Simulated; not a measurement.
# MgH2 (P4_2/mnm):H_i (4-fold void), thermodynamic levels from a 72-atom cell

Charge states of H_i (4-fold void) in MgH2 (P4_2/mnm), set against the band edges. Model: a cell of 72 host atoms with 1 H put in.

Calculated with an electronic-structure code; place-levels on PBEsol runs: charge-transition levels and formation energies with image-charge correction and potential alignment at the atomic sites; PAW set soft_1.

**1. Starting point**

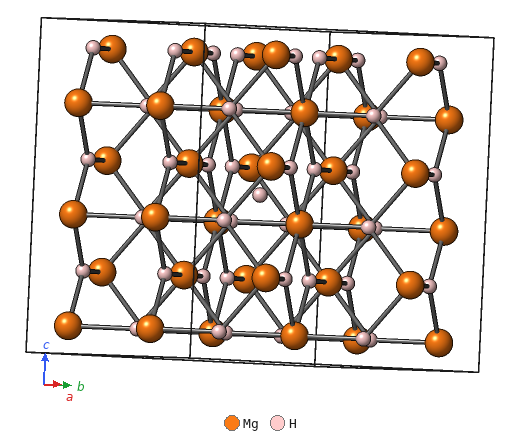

The starting structure, seen slightly off an axis (magnesium orange, hydrogen pink). Some periodic images of atoms are drawn too.

The cell holds 73 atoms: 24 Mg and 49 H. Cell: a = 8.954 Å, b = 8.954 Å, c = 9.023 Å, α = 90.0°, β = 90.0°, γ = 90.0°. It derives from MgH2 (space group P4_2/mnm). Nearest the centre at fractional (0.250, 0.000, 0.750): H73 at 0.00 Å, H36 at 1.79 Å, H33 at 1.79 Å, H16 at 1.79 Å, H17 at 1.79 Å, Mg31 at 2.36 Å, Mg14 at 2.36 Å, Mg50 at 2.36 Å.

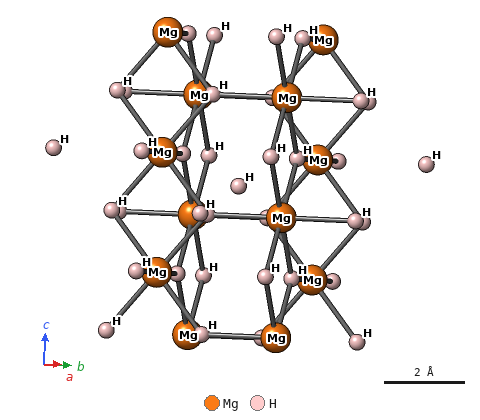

The atoms within 5 Å of the centre. Bonds to atoms that aren't drawn are left out.

As a file:

```xyz
73
Lattice="8.9539 0.0000 0.0000 0.0000 8.9539 0.0000 0.0000 0.0000 9.0229" Properties=species:S:1:pos:R:3 pbc="T T T"
Mg    2.2385    2.2385    1.5038
Mg    0.0000    0.0000    0.0000
H     3.1139    3.1139    0.0000
H     3.6015    0.8755    1.5038
H     1.3630    1.3630    0.0000
H     0.8755    3.6015    1.5038
Mg    2.2385    2.2385    4.5114
Mg    0.0000    0.0000    3.0076
H     3.1139    3.1139    3.0076
H     3.6015    0.8755    4.5114
H     1.3630    1.3630    3.0076
H     0.8755    3.6015    4.5114
Mg    2.2385    2.2385    7.5191
Mg    0.0000    0.0000    6.0153
H     3.1139    3.1139    6.0153
H     3.6015    0.8755    7.5191
H     1.3630    1.3630    6.0153
H     0.8755    3.6015    7.5191
Mg    2.2385    6.7154    1.5038
Mg    0.0000    4.4769    0.0000
H     3.1139    7.5909    0.0000
H     3.6015    5.3524    1.5038
H     1.3630    5.8400    0.0000
H     0.8755    8.0784    1.5038
Mg    2.2385    6.7154    4.5114
Mg    0.0000    4.4769    3.0076
H     3.1139    7.5909    3.0076
H     3.6015    5.3524    4.5114
H     1.3630    5.8400    3.0076
H     0.8755    8.0784    4.5114
Mg    2.2385    6.7154    7.5191
Mg    0.0000    4.4769    6.0153
H     3.1139    7.5909    6.0153
H     3.6015    5.3524    7.5191
H     1.3630    5.8400    6.0153
H     0.8755    8.0784    7.5191
Mg    6.7154    2.2385    1.5038
Mg    4.4769    0.0000    0.0000
H     7.5909    3.1139    0.0000
H     8.0784    0.8755    1.5038
H     5.8400    1.3630    0.0000
H     5.3524    3.6015    1.5038
Mg    6.7154    2.2385    4.5114
Mg    4.4769    0.0000    3.0076
H     7.5909    3.1139    3.0076
H     8.0784    0.8755    4.5114
H     5.8400    1.3630    3.0076
H     5.3524    3.6015    4.5114
Mg    6.7154    2.2385    7.5191
Mg    4.4769    0.0000    6.0153
H     7.5909    3.1139    6.0153
H     8.0784    0.8755    7.5191
H     5.8400    1.3630    6.0153
H     5.3524    3.6015    7.5191
Mg    6.7154    6.7154    1.5038
Mg    4.4769    4.4769    0.0000
H     7.5909    7.5909    0.0000
H     8.0784    5.3524    1.5038
H     5.8400    5.8400    0.0000
H     5.3524    8.0784    1.5038
Mg    6.7154    6.7154    4.5114
Mg    4.4769    4.4769    3.0076
H     7.5909    7.5909    3.0076
H     8.0784    5.3524    4.5114
H     5.8400    5.8400    3.0076
H     5.3524    8.0784    4.5114
Mg    6.7154    6.7154    7.5191
Mg    4.4769    4.4769    6.0153
H     7.5909    7.5909    6.0153
H     8.0784    5.3524    7.5191
H     5.8400    5.8400    6.0153
H     5.3524    8.0784    7.5191
H     2.2385    0.0000    6.7672
```

Known beforehand: the electronic dielectric constant, (4.15, 4.15, 4.20), and the static one, (11.83, 11.83, 8.63), from a response run on this crystal (DFPT, PBEsol) at that run's own cell.

The cell's shortest repeat is 9.0 Å.

**2. Charge states**

A transition level is the Fermi level at which two charge states cost the same, so each charge needs its own total energy, at its own relaxed structure.

Each atom starts 0.05 Å or so off its site in a random direction: a symmetric start keeps its symmetry, and would miss off-centre moves and Jahn–Teller distortions. Forces are taken at the zone centre alone. The cell holds 1 electron more than the neutral one, with a uniform background that keeps it neutral on the whole.

The sampling was tested on the host first: at the k-points planned (1x1x1 Gamma-centred) its energy lies 0.018 eV an atom from the dense-mesh value, under the bound of 0.02 eV set for this test; that bounds the host's error, not the defect's.

One of the inputs; charge, spin and start change from state to state.

qm1.relax_smeared/input.yaml reads:

```yaml
crystal:
  lattice:
    - [4.47694601, 0.0, 0.0]
    - [0.0, 4.47694601, 0.0]
    - [0.0, 0.0, 3.00763238]
  atoms:
    - { symbol: Mg, position: [0.5, 0.5, 0.5] }
    - { symbol: Mg, position: [0.0, 0.0, 0.0] }
    - { symbol: H, position: [0.69554832, 0.69554832, 0.0] }
    - { symbol: H, position: [0.80445168, 0.19554832, 0.5] }
    - { symbol: H, position: [0.30445168, 0.30445168, 0.0] }
    - { symbol: H, position: [0.19554832, 0.80445168, 0.5] }
  supercell: [2, 2, 3]
  defects: [{ interstitial: { symbol: H, position: [0.25, 0.0, 0.75] } }]
total_charge: -1
basis:
  ecutwfc: 420
  xc_grid: 2
hamiltonian:
  xc: pbesol
  pseudopotentials: { kind: paw, paw: { folder: soft_1 }, xc_functional: pbe }
kpoints:
  mp_grid: { grid: [1, 1, 1] }
scf:
  occupations: { method: fermi_dirac, width: 0.01 }
  max_iter: 60
output:
  forces: true
  charged_corrections: { epsilon: [4.15, 4.15, 4.2], static_epsilon: [11.83, 11.83, 8.63] }
relax:
  f_tol: 0.01
  max_steps: 80
  random_displacement: { amplitude: 0.05, seed: 9167 }
checkpoint:
  write: "../qm1.relax_smeared.run"
  compress: false
  write_wavefunctions: true
  write_every: 100000
```

Command:

```
$ dft run input.yaml --threads 4 --pin off --max-ram 7536MiB --backend cpu --events-out ev --progress --plain --runs-dir out
```

The run of this state that the levels use, under PBEsol:

qm1.point/input.yaml reads:

```yaml
crystal:
  checkpoint: "../qm1.relax_smeared.run"
  host: checkpoint
total_charge: -1
basis:
  ecutwfc: 420
  xc_grid: 2
hamiltonian:
  xc: pbesol
  pseudopotentials: { kind: paw, paw: { folder: soft_1 }, xc_functional: pbe }
kpoints:
  mp_grid: { grid: [1, 1, 1] }
scf:
  occupations: { method: fermi_dirac, width: 0.01 }
  max_iter: 60
output:
  forces: true
  eigenvalues: true
  charged_corrections:
    epsilon: [4.15, 4.15, 4.2]
    static_epsilon: [11.83, 11.83, 8.63]
    defect_position: [0.25, 0.0, 0.75]
  eigenstates: { localisation: true }
  populations: true
  band_densities: [{ bands: [v1, v1] }, { bands: [c1, c1] }]
  write_density: true
  write_potential: true
  volumetric_format: npy
  elf: true
checkpoint:
  read: "../qm1.relax_smeared.run"
  write: "../qm1.point.run"
  compress: false
  write_wavefunctions: false
  write_every: 100000
```

Relaxations under PBEsol at the zone centre alone; times on 4 threads of Arm Neoverse V2, shared host:

| charge | moment (μB) | occupations | outcome | steps | largest displacement against the far atoms (Å) | time |
| --- | --- | --- | --- | --- | --- | --- |
| −1 | 0 | fermi-dirac | converged | 6 | 0.52 | 13 s |
| +1 | 0 | fermi-dirac | converged | 14 | 1.43 | 28 s |

Single points under PBEsol at the zone centre alone; times on 4 threads of Arm Neoverse V2, shared host:

| charge | moment (μB) | occupations | outcome | time |
| --- | --- | --- | --- | --- |
| −1 | 0 | fermi-dirac | converged | 2.4 s |
| +1 | 0 | fermi-dirac | converged | 2.3 s |

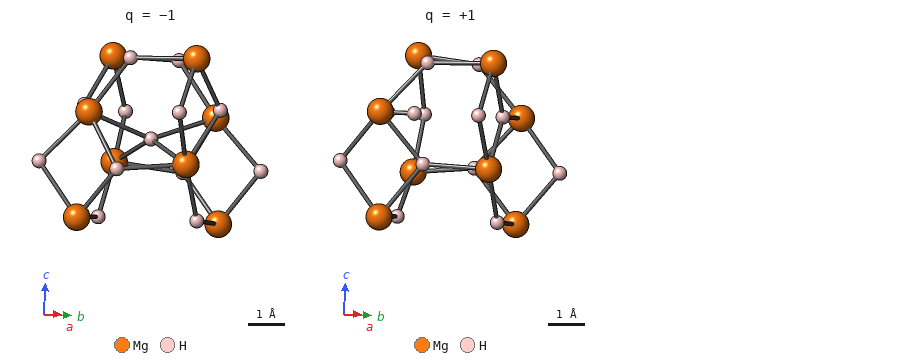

The structures near the centre after relaxation with PBEsol, by charge.

Distances (Å) from H73 to the nearest atoms after relaxation with PBEsol:

| charge | moment (μB) | 1. | 2. | 3. | 4. | 5. | 6. |
| --- | --- | --- | --- | --- | --- | --- | --- |
| −1 | 0 | Mg 2.14 | Mg 2.15 | Mg 2.15 | Mg 2.16 | H 2.29 | H 2.29 |
| +1 | 0 | H 0.78 | Mg 2.23 | Mg 2.34 | Mg 2.34 | H 2.45 | H 2.45 |

**3. Levels against the band edges, PBEsol**

A charged cell interacts with its images and the background, and its potential has another zero than the host's. place-levels removes the first by a point-charge model, screened by the static dielectric constant since the ions have relaxed around the charge, and the second by comparing potentials at atoms far from the defect.

The host is a run of the defect-free crystal in the same cutoffs, grids and k-points, so that basis and sampling errors cancel in part in the differences. Its band edges come from a run of the primitive cell that searches the zone for them. The host is run in a cell of 18 atoms on a matching mesh. Chemical potentials are energies per atom of H (H2 molecule), run with the same functional and cutoff.

levels.point.yaml reads:

```yaml
host:
  run: host.point.run
  levels_from: { run: edges.point.run }
states: [qm1.point.run, qp1.point.run]
geometry_from:
  qm1.point.run: qm1.relax_smeared.run
  qp1.point.run: qp1.relax_smeared.run
  host.point.run: host.relax.run
chemical_potentials:
  H:
    energy: -15.609228
    dataset: "<sha256 of the dataset>"
epsilon: [4.15, 4.15, 4.2]
static_epsilon: [11.83, 11.83, 8.63]
vertical:
  - { from: qm1.point.run, to: qm1.point_neutral.run }
  - { from: qp1.point.run, to: qp1.point_neutral.run }
```

Command:

```
$ dft place-levels levels.point.yaml -- --threads 4 --pin off --max-ram 7536MiB
```

Numbers of over 12 decimals in the logs are rounded to 6 here.

The program printed:

```text
[... repeated set-up lines and file paths are left out, and long positions are rounded to six places ...]
(+1/-1) 2.446 eV above the valence edge, 1.028 eV under the conduction edge
formation energy of charge +1: -1.102 eV with the Fermi level at the valence edge
formation energy of charge -1: +3.789 eV with the Fermi level at the valence edge
vertical -1 to 0: no energy, since no alignment is typed
  the change from vertical[0].from (qm1.point.run) to vertical[0].to (qm1.point_neutral.run): by its potential at epsilon [4.15, 4.15, 4.2] it stands at 0.249 0.999 0.751, with an rms radius of about 2.5 Å (1.6 1.6 1.1 Å across the planes of the cell's [...]
vertical +1 to 0: no energy, since no alignment is typed
  the change from vertical[1].from (qp1.point.run) to vertical[1].to (qp1.point_neutral.run): by its spins about the atoms it stands at 0.104 0.900 0.833, with an rms radius of about 3.7 Å (2.2 2.2 2.0 Å across the planes of the cell's vectors); [...]
  edges by pbesol of host.levels_from (edges.point.run), its mesh sampled to repeats of 26.86 Å (the valence edge +0.430 eV and the conduction edge -0.939 eV from those of the host's own run), gap 3.473 eV; the host is sampled to repeats of 8.95 Å
  the defect's cells are sampled to repeats of 8.95 Å, like sampling
  charge +1: -46670.8821 eV with its correction of +0.227 eV, at epsilon [11.83, 11.83, 8.63], aligned at sites: +0.0153 eV, mean over 36 atomic sites at or beyond 4.48 Å from the defect at [0.2500, 0.0000, 0.7500], with +0.000000 for the charge's moments and [...]
  charge -1: -46662.0522 eV with its correction of +0.161 eV, at epsilon [11.83, 11.83, 8.63], aligned at sites: +0.0505 eV, mean over 36 atomic sites at or beyond 4.48 Å from the defect at [0.2500, 0.0000, 0.7500], with +0.000000 for the charge's moments and [...]
  of states[1] (qp1.point.run): it parts from the run at its places by a charge that spreads by about 2.2 Å along one vector (1.6 Å or more is wide), by the spins about the atoms, where the cell does not tell a trapped carrier from a band state. [...]
  of states[0] (qm1.point.run): it parts from the run at its places by a charge that spreads by about 1.6 Å along one vector (1.6 Å or more is wide), by its potential at epsilon [4.15, 4.15, 4.2], taken for that of held ions (one typed too small widens it), [...]
  of vertical[0].from (qm1.point.run): its only k-point is the zone centre, where a defect's energies can be off by tenths of an eV or more: see "From the zone centre to a mesh" in the quickstart; [...]
  of vertical[0].to (qm1.point_neutral.run): its only k-point is the zone centre, where a defect's energies can be off by tenths of an eV or more: see "From the zone centre to a mesh" in the quickstart; [...]
  of vertical[1].from (qp1.point.run): its only k-point is the zone centre, where a defect's energies can be off by tenths of an eV or more: see "From the zone centre to a mesh" in the quickstart; [...]
  of vertical[1].to (qp1.point_neutral.run): its only k-point is the zone centre, where a defect's energies can be off by tenths of an eV or more: see "From the zone centre to a mesh" in the quickstart; [...]
```

It took 0.21 s on 4 threads of Arm Neoverse V2, shared host.

Levels between the charges placed, in eV above the valence top:

|  | gap (eV) | (+1/−1) |
| --- | --- | --- |
| PBEsol | 3.47 | 2.45 |

Corrections by state:

| charge | moment (μB) | image terms and alignment (eV) | band filling (eV) | ε used | over the lowest of its charge, as the program ranks them, band filling apart (eV) |
| --- | --- | --- | --- | --- | --- |
| +1 | 0.0 | 0.227 | - | principal values (8.63, 11.83, 11.83) | 0.000 |
| −1 | 0.0 | 0.161 | - | principal values (8.63, 11.83, 11.83) | 0.000 |

The charged structures listed were also run neutral, and place-levels reads from each pair, by the potential or the spins, how wide the charge is by which they differ; that can be the carrier of either run.

| charge | rms radius (Å) | spread where it is widest against the cell (Å) | wide from (Å) | reading |
| --- | --- | --- | --- | --- |
| +1 | 3.7 | 2.18 | 1.55 | wide |
| −1 | 2.5 | 1.57 | 1.55 | wide |

The neutral runs of these pairs need not share the spin of the lowest neutral state, and very wide values only mean spread over the cell.

From the program's caveats on the states, each cut to its opening words:

- charge +1: it parts from the run at its places by a charge that spreads by about 2.2 Å along one vector (1.6 Å or more is wide), by the spins about the atoms, where the [...]
- charge +1, −1: its only k-point is the zone centre, where a defect's energies can be off by tenths of an eV or more
- charge +1: its displacements don't fall off away from the defect: farther atoms stand 0.043 Å off the host's places
- charge −1: it parts from the run at its places by a charge that spreads by about 1.6 Å along one vector (1.6 Å or more is wide), by its potential at epsilon [4.15, 4.15, [...]
- charge −1: its displacements don't fall off away from the defect: farther atoms stand 0.066 Å off the host's places

The host's formation energy from the elements is -0.207 eV per atom; it sets how far the chemical potentials can move.

Limit set by the element alone; other compounds of these elements are not counted. Chemical potentials from the elements' reference states: H 0.00 eV, Mg -0.62 eV. Formation energies (H-rich), with the Fermi level at the valence top and at the conduction bottom (gap 3.47 eV):

| charge | at valence top (eV) | at conduction bottom (eV) | correction included (eV) |
| --- | --- | --- | --- |
| +1 | -1.10 | 2.37 | 0.23 |
| −1 | 3.79 | 0.32 | 0.16 |

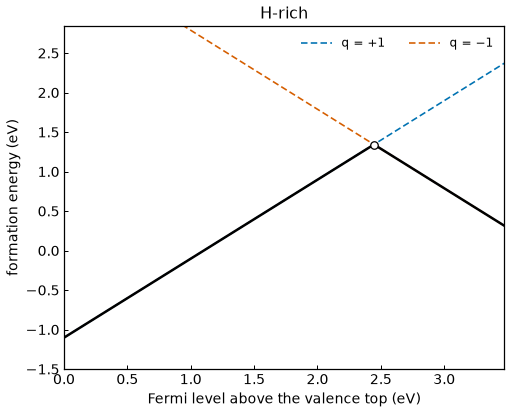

Formation energy against Fermi level; the thick line follows the lowest charge state and circles mark the transition levels.

Limit set by the element alone; other compounds of these elements are not counted. Chemical potentials from the elements' reference states: Mg 0.00 eV, H -0.31 eV. Formation energy by charge state (Mg-rich; gap 3.47 eV):

| charge | at valence top (eV) | at conduction bottom (eV) | correction included (eV) |
| --- | --- | --- | --- |
| +1 | -0.79 | 2.68 | 0.23 |
| −1 | 4.10 | 0.63 | 0.16 |

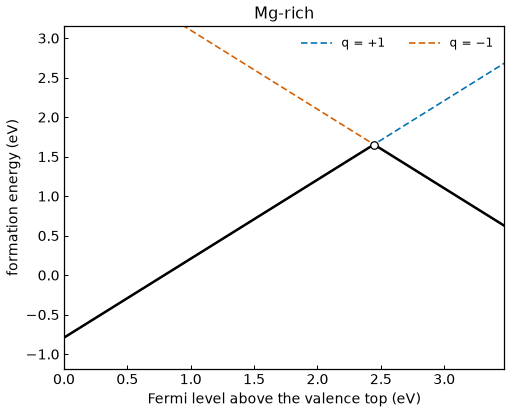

Formation energy against Fermi level; the thick line follows the lowest charge state and circles mark the transition levels.

**4. Another choice**

A choice is tested by changing it alone.

levels.try0.yaml is levels.point.yaml with these lines changed:

```diff
-epsilon: [4.15, 4.15, 4.2]
-static_epsilon: [11.83, 11.83, 8.63]
+epsilon: 500.0
+static_epsilon: 500.0
```

Command:

```
$ dft place-levels levels.try0.yaml -- --threads 4 --pin off --max-ram 7536MiB
```

The program printed:

```text
(+1/-1) 2.452 eV above the valence edge, 1.021 eV under the conduction edge
formation energy of charge +1: -1.235 eV with the Fermi level at the valence edge
formation energy of charge -1: +3.669 eV with the Fermi level at the valence edge
vertical -1 to 0: no energy, since no alignment is typed
vertical +1 to 0: no energy, since no alignment is typed
[...]
[... the lines on each state left out ...]
```

Elapsed: 0.2 s, on 4 threads of Arm Neoverse V2, shared host.

The change: a very large dielectric constant, which removes the point-charge term and changes the alignment.

Levels in eV above the valence top; the changed ones are not the defect's:

|  | gap (eV) | (+1/−1) |
| --- | --- | --- |
| changed | 3.47 | 2.45 |
| as set up | 3.47 | 2.45 |

The largest shift is 0.01 eV.

**5. What came out**

```json
{
 "gap of the host": "3.47 eV (PBEsol)",
 "level (plus 1/minus 1)": "2.45 eV above the valence top",
 "lowest of the charges placed, just above the valence top (0.02 eV)": "+1",
 "lowest of the charges placed, just below the conduction bottom (0.02 eV)": "−1",
 "lowest formation energy at mid-gap of the charges run, H-rich": "0.63 eV",
 "lowest formation energy at mid-gap of the charges run, Mg-rich": "0.95 eV"
}
```

**Reading.** Of the charges placed (−1 and +1), the lowest changes at 2.45 eV (+1/−1) above the valence top, in a gap of 3.47 eV. Charge 0 is missing from the list. Charges above +1 and below −1 were not placed, so these runs say nothing of levels that involve them. States placed: +1 at 0 μB; −1 at 0 μB. Other spin states or structures, where not listed, weren't placed. At charge +1 the atom put in ends up to 1.4 Å from its starting place, so the name tells the start alone and the levels can join different sites. Limits: sampling at the zone centre alone can move energies of charged and open-shell states by tenths of an eV or more in cells of this size; the images are only 9.0 Å apart; PBEsol makes the gap too small and tends to spread out bound carriers.

[Logs are printed without paths, hosts, clocks, repeated set-up lines and the standing remarks that a program may print on its own settings, such as how far it seeks lower states.]

[Hosts, paths, dates, database ids (printed as entryN), source tags and the programs' standing remarks are cut or masked in the printed files.]

[Where a table of states has a column of steps, it counts the stored structures, which are thinned; the runs took as many ionic steps or more.]

[A defect's name tells the site on which it was built; relaxed atoms can leave that site.]

[For some hosts the program warned that the k-mesh of the response run may be too coarse for force constants and the static dielectric constant; such warnings are not shown here.]
